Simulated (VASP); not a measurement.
# Which band structure is which?

Mg₂Ge and Mg₂Sn in one structure type (Fm3̄m), both calculated in VASP with the TB-mBJ functional and spin–orbit coupling. They differ in one element alone, Ge and Sn, which stand in one column of the periodic table. Each panel has its zero at its own valence-band top.

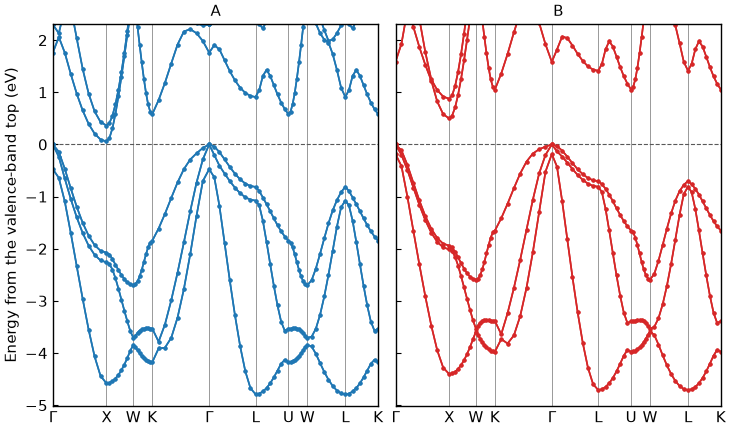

**Which panel shows which compound? The gap falls down the column in these runs.**

A is Mg₂Sn and B is Mg₂Ge.

| compound | a (Å) | gap on the path (eV) | kind | valence top | conduction bottom |
| --- | --- | --- | --- | --- | --- |
| Mg₂Ge | 6.37 | 0.50 | indirect | Γ | X |
| Mg₂Sn | 6.74 | 0.06 | indirect | Γ | X |

Both gaps are indirect on this path. Spin–orbit coupling is included.

Wall times of the underlying runs (VASP, SCF and bands, TB-mBJ, spin-orbit, 3 atoms, k-mesh 6×6×6), on shared hosts:

| formula | cutoff | hardware | wall time |
| --- | --- | --- | --- |
| Mg2Ge | 360 eV | 4 MPI ranks of Intel Xeon Platinum 8559C (Emerald Rapids) | 63 s |
| Mg2Sn | 350 eV | 4 MPI ranks of AMD EPYC 7R43 (Zen 3) | 2.8 min |
